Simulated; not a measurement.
**CH₆NSn radical: a spread of methods and bases**

How do the results and run time of CH₆NSn radical respond when the settings are drawn wide?

Method: the settings change from run to run; program: unnamed code, Gaussian basis.

### 1 The molecule

The structure was relaxed beforehand with PBE0-D4 in a triple-zeta def2 set. Sn takes a core potential in def2 sets; no spin-orbit term is included.

9 atoms, charge 0, spin multiplicity 2.

Atoms are counted from 1 here; the program's logs count them from 0.

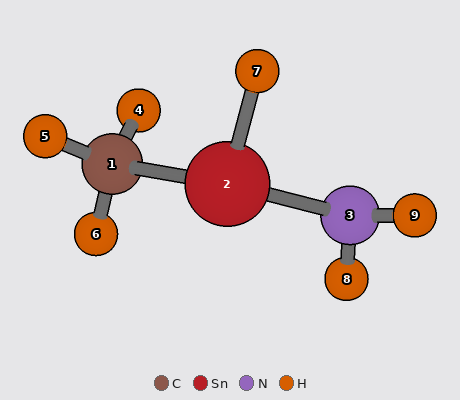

The geometry (carbon brown, tin red, nitrogen purple, hydrogen orange); atoms are numbered from 1 in the order of the file.

### 2 r2SCANh/def2-TZVP

Set apart from the defaults: coordinates scaled by 1.05, D4 dispersion, relativity set to none, high accuracy.

in.yaml

```yaml
crystal:
  periodic: [false, false, false]
  atoms:
    - {symbol: C, position_ang: [-0.900913, 0.908769, -0.986348]}
    - {symbol: Sn, position_ang: [0.925652, 0.508316, 0.298501]}
    - {symbol: N, position_ang: [0.457095, -1.337864, 1.285871]}
    - {symbol: H, position_ang: [-1.108062, -0.031663, -1.607461]}
    - {symbol: H, position_ang: [-0.704828, 1.795906, -1.681905]}
    - {symbol: H, position_ang: [-1.806323, 1.139538, -0.326139]}
    - {symbol: H, position_ang: [2.343086, 0.055539, -0.753940]}
    - {symbol: H, position_ang: [-0.377764, -1.300972, 1.942374]}
    - {symbol: H, position_ang: [1.264878, -1.786184, 1.810986]}
basis:
  gaussian: {orbitals: def2-TZVP}
magnetization: {spin_polarized: true, initial_magnetization: 1}
hamiltonian: {xc: {name: r2SCANh}, dispersion: d4, pseudopotentials: {relativity: none}}
accuracy: high
output: {forces: true}
```

The run is started by

```bash
$ dft run in.yaml --threads 4 --pin off --events-out ev --progress --plain --max-ram 10444MiB
```

Log, shortened:

```text
Functional definition: r2SCANh
  name "r2SCANh"
  cite "Bursch, Neugebauer, Ehlert & Grimme, J. Chem. Phys. 156, 134105 (2022) doi:10.1063/5.0086040"
  cite "Furness, Kaplan, Ning, Perdew & Sun, J. Phys. Chem. Lett. 11, 8208 (2020) doi:10.1021/acs.jpclett.0c02405"
  cite "Furness, Kaplan, Ning, Perdew & Sun, J. Phys. Chem. Lett. 11, 9248 (2020) doi:10.1021/acs.jpclett.0c03077"
  parent r2scan
[...]
2912 factors; integrals over basis functions are off by at most 6.1e-9 eV
[...]
mean field -8456.46531928 eV, -310.7693684854 hartree, gradient 4.9e-8 eV, S^2 0.758266; 0 other end points of the search recorded, 0 dependent functions left out
[...]
reference -8456.46532410 eV, -310.7693686625 hartree; 21, 20 occupied and 127, 128 virtual orbitals, 2912 factors
Total energy: -8456.50315363 eV, -310.7707588723 hartree
Atom 0 at    -0.900913     0.908769    -0.986348 Å, force    -0.528001     0.010608    -0.402104 eV/Å
Atom 1 at     0.925652     0.508316     0.298501 Å, force    -0.416797    -0.991914    -0.283261 eV/Å
Atom 2 at     0.457095    -1.337864     1.285871 Å, force     0.152493     0.197056     1.159653 eV/Å
Atom 3 at    -1.108062    -0.031663    -1.607461 Å, force     0.303598     1.346817     0.892225 eV/Å
Atom 4 at    -0.704828     1.795906    -1.681905 Å, force    -0.245348    -1.282831     1.015301 eV/Å
Atom 5 at    -1.806323     1.139538    -0.326139 Å, force     1.330127    -0.342834    -0.929523 eV/Å
Atom 6 at     2.343086     0.055539    -0.753940 Å, force    -0.715228     0.147120     0.464771 eV/Å
Atom 7 at    -0.377764    -1.300972     1.942374 Å, force     1.577359     0.008626    -1.081501 eV/Å
Atom 8 at     1.264878    -1.786184     1.810986 Å, force    -1.458203     0.907350    -0.835561 eV/Å
Dipole moment:    -0.087912     0.121313     0.209071 e Å
```

It took 14 s on 4 threads of Arm Neoverse V2, shared host; peak memory 1 GiB.

Largest force 1.913 eV/Å, dipole 1.24 D, ⟨S²⟩ 0.758.

### 3 PBE-QIDH/def2-TZVPD

Options: a grid of angular degree 47, high accuracy.

in.yaml

```yaml
crystal:
  periodic: [false, false, false]
  atoms:
    - {symbol: C, position_ang: [-0.858012, 0.865494, -0.939379]}
    - {symbol: Sn, position_ang: [0.881573, 0.484111, 0.284287]}
    - {symbol: N, position_ang: [0.435328, -1.274157, 1.224639]}
    - {symbol: H, position_ang: [-1.055298, -0.030155, -1.530915]}
    - {symbol: H, position_ang: [-0.671265, 1.710386, -1.601814]}
    - {symbol: H, position_ang: [-1.720308, 1.085274, -0.310608]}
    - {symbol: H, position_ang: [2.231511, 0.052894, -0.718038]}
    - {symbol: H, position_ang: [-0.359776, -1.239021, 1.849880]}
    - {symbol: H, position_ang: [1.204645, -1.701127, 1.724748]}
basis:
  gaussian: {orbitals: def2-TZVPD, final_grid: {core_spheres: 20, valence_spheres: 16, degree: 47}}
magnetization: {spin_polarized: true, initial_magnetization: 1}
hamiltonian: {xc: {name: PBE-QIDH}}
accuracy: high
output: {forces: true}
```

Launched as before.

Log, shortened:

```text
Functional definition: PBE-QIDH
  name "PBE-QIDH"
  cite "Brémond, Sancho-García, Pérez-Jiménez & Adamo, J. Chem. Phys. 141, 031101 (2014) doi:10.1063/1.4890314"
  cite "Perdew, Burke & Ernzerhof, Phys. Rev. Lett. 77, 3865 (1996) doi:10.1103/PhysRevLett.77.3865"
[...]
3319 factors; integrals over basis functions are off by at most 3.5e-9 eV
[...]
mean field -8440.66540169 eV, -310.1887322235 hartree, gradient 7.8e-8 eV, S^2 0.757637; 0 other end points of the search recorded, 0 dependent functions left out
6 core orbitals not correlated: weight in the atoms' cores, before any rotation towards them, 1.000 or more for the frozen orbitals, at most 0.000 for the correlated occupied ones
reference -8440.66540328 eV, -310.1887322822 hartree; 15, 14 occupied and 163, 164 virtual orbitals, 3319 factors
second order -21.52819303 eV of doubles, -0.00000000 eV of singles
[...]
Total energy: -8447.84146763 eV, -310.4524477827 hartree
Atom 0 at    -0.858012     0.865494    -0.939379 Å, force     0.122746    -0.005833     0.099647 eV/Å
Atom 1 at     0.881573     0.484111     0.284287 Å, force    -0.122282    -0.321441    -0.194683 eV/Å
Atom 2 at     0.435328    -1.274157     1.224639 Å, force     0.053231     0.196636    -0.017901 eV/Å
Atom 3 at    -1.055298    -0.030155    -1.530915 Å, force     0.028231     0.100816     0.072490 eV/Å
Atom 4 at    -0.671265     1.710386    -1.601814 Å, force    -0.024376    -0.094246     0.072749 eV/Å
Atom 5 at    -1.720308     1.085274    -0.310608 Å, force     0.097052    -0.025686    -0.072027 eV/Å
Atom 6 at     2.231511     0.052894    -0.718038 Å, force    -0.168216     0.078342     0.151554 eV/Å
Atom 7 at    -0.359776    -1.239021     1.849880 Å, force     0.109958     0.005361    -0.065001 eV/Å
Atom 8 at     1.204645    -1.701127     1.724748 Å, force    -0.096344     0.066051    -0.046828 eV/Å
Dipole moment:    -0.087075     0.122818     0.157623 e Å
```

Wall time 36 s (4 threads of Arm Neoverse V2, shared host); peak memory 1.4 GiB.

Largest force 0.395 eV/Å, dipole 1.05 D, ⟨S²⟩ 0.758.

### 4 wPBEh/def2-TZVPD

This run has density fitting with def2-universal-jkfit, relativity set to scalar.

Edit in.yaml of step 3 so:

```diff
@@ -13,6 +13,5 @@
 basis:
-  gaussian: {orbitals: def2-TZVPD, final_grid: {core_spheres: 20, valence_spheres: 16, degree: 47}}
+  gaussian: {orbitals: def2-TZVPD, fitting: {mean_field: def2-universal-jkfit}}
 magnetization: {spin_polarized: true, initial_magnetization: 1}
-hamiltonian: {xc: {name: PBE-QIDH}}
-accuracy: high
+hamiltonian: {xc: {name: wPBEh}, pseudopotentials: {relativity: scalar}}
 output: {forces: true}
```

The command is unchanged.

Log, shortened:

```text
Functional definition: wPBEh
  name "wPBEh"
  cite "Heyd, Scuseria & Ernzerhof, J. Chem. Phys. 118, 8207 (2003) doi:10.1063/1.1564060"
  cite "Krukau, Vydrov, Izmaylov & Scuseria, J. Chem. Phys. 125, 224106 (2006) doi:10.1063/1.2404663"
  cite "Heyd & Scuseria, J. Chem. Phys. 120, 7274 (2004) doi:10.1063/1.1668634"
  cite "Ernzerhof & Perdew, J. Chem. Phys. 109, 3313 (1998) doi:10.1063/1.476928"
  cite "Perdew, Burke & Ernzerhof, Phys. Rev. Lett. 77, 3865 (1996) doi:10.1103/PhysRevLett.77.3865"
  parent pbe
[...]
478 factors; integrals over basis functions are off by at most 6.7e-1 eV
478 factors; integrals over basis functions are off by at most 2.0e-7 eV
[...]
mean field -8455.03399824 eV, -310.7167684075 hartree, gradient 8.0e-6 eV, S^2 0.753779; 0 other end points of the search recorded, 0 dependent functions left out
[...]
Total energy: -8455.03405523 eV, -310.7167705018 hartree
Relativity: scalar
Atom 0 at    -0.858012     0.865494    -0.939379 Å, force    -0.052911     0.015957    -0.034364 eV/Å
Atom 1 at     0.881573     0.484111     0.284287 Å, force     0.025317     0.069869     0.005223 eV/Å
Atom 2 at     0.435328    -1.274157     1.224639 Å, force    -0.007270    -0.055142     0.010216 eV/Å
Atom 3 at    -1.055298    -0.030155    -1.530915 Å, force     0.002188     0.008342     0.003814 eV/Å
Atom 4 at    -0.671265     1.710386    -1.601814 Å, force    -0.000748    -0.010165     0.009731 eV/Å
Atom 5 at    -1.720308     1.085274    -0.310608 Å, force     0.011746    -0.001739    -0.007905 eV/Å
Atom 6 at     2.231511     0.052894    -0.718038 Å, force     0.023010    -0.013087    -0.014379 eV/Å
Atom 7 at    -0.359776    -1.239021     1.849880 Å, force     0.004406    -0.008852     0.012073 eV/Å
Atom 8 at     1.204645    -1.701127     1.724748 Å, force    -0.005738    -0.005184     0.015592 eV/Å
Dipole moment:    -0.103806     0.086544     0.160284 e Å
```

It took 3.3 s on 4 threads of Arm Neoverse V2, shared host.

Largest force 0.074 eV/Å, dipole 1.01 D, ⟨S²⟩ 0.754.

### 5 B3LYP/ANO-RCC-VTZP

Set apart from the defaults: charge +1, multiplicity 1, high accuracy, the search for lower states set to off.

Edit in.yaml of step 4 so:

```diff
@@ -13,5 +13,7 @@
 basis:
-  gaussian: {orbitals: def2-TZVPD, fitting: {mean_field: def2-universal-jkfit}}
-magnetization: {spin_polarized: true, initial_magnetization: 1}
-hamiltonian: {xc: {name: wPBEh}, pseudopotentials: {relativity: scalar}}
+  gaussian: {orbitals: ANO-RCC-VTZP}
+total_charge: 1
+hamiltonian: {xc: {name: B3LYP}}
+accuracy: high
+scf: {lower_state_search: off}
 output: {forces: true}
```

Launched as before.

Log, shortened:

```text
Functional definition: B3LYP
  name "B3LYP"
  cite "Stephens, Devlin, Chabalowski & Frisch, J. Phys. Chem. 98, 11623 (1994) doi:10.1021/j100096a001"
  cite "Becke, Phys. Rev. A 38, 3098 (1988) doi:10.1103/PhysRevA.38.3098"
  cite "Lee, Yang & Parr, Phys. Rev. B 37, 785 (1988) doi:10.1103/PhysRevB.37.785"
  cite "Vosko, Wilk & Nusair, Can. J. Phys. 58, 1200 (1980) doi:10.1139/p80-159"
[...]
4047 factors; integrals over basis functions are off by at most 5.0e-9 eV
[...]
mean field -170692.80416078 eV, -6272.8448531704 hartree, gradient 3.9e-8 eV, S^2 0.000000; 0 other end points of the search recorded, 0 dependent functions left out
[...]
reference -170692.80422112 eV, -6272.8448553878 hartree; 34, 34 occupied and 178, 178 virtual orbitals, 4047 factors
Total energy: -170692.80422112 eV, -6272.8448553878 hartree
Relativity: scalar
Atom 0 at    -0.858012     0.865494    -0.939379 Å, force    -0.672680     1.077026     0.196195 eV/Å
Atom 1 at     0.881573     0.484111     0.284287 Å, force    -0.519884    -2.133879    -1.374343 eV/Å
Atom 2 at     0.435328    -1.274157     1.224639 Å, force     0.488415     1.420085     0.253184 eV/Å
Atom 3 at    -1.055298    -0.030155    -1.530915 Å, force     0.439797    -0.224842     0.247591 eV/Å
Atom 4 at    -0.671265     1.710386    -1.601814 Å, force     0.071711    -0.061238     0.124786 eV/Å
Atom 5 at    -1.720308     1.085274    -0.310608 Å, force     0.076064    -0.011905    -0.074364 eV/Å
Atom 6 at     2.231511     0.052894    -0.718038 Å, force     0.270033     0.485089     0.559346 eV/Å
Atom 7 at    -0.359776    -1.239021     1.849880 Å, force    -0.281718    -0.223451     0.042296 eV/Å
Atom 8 at     1.204645    -1.701127     1.724748 Å, force     0.128263    -0.326886     0.025309 eV/Å
Dipole moment:    -0.074355     0.128547     0.268479 e Å
Checks for a lower state left out: stability, starts, cluster_reference, orbital_swaps, neighbouring_geometries, increment
```

It took 2.4 min on 4 threads of Arm Neoverse V2, shared host; peak memory 1.6 GiB.

Largest force 2.591 eV/Å.

(Continued in part 2 of 2.)
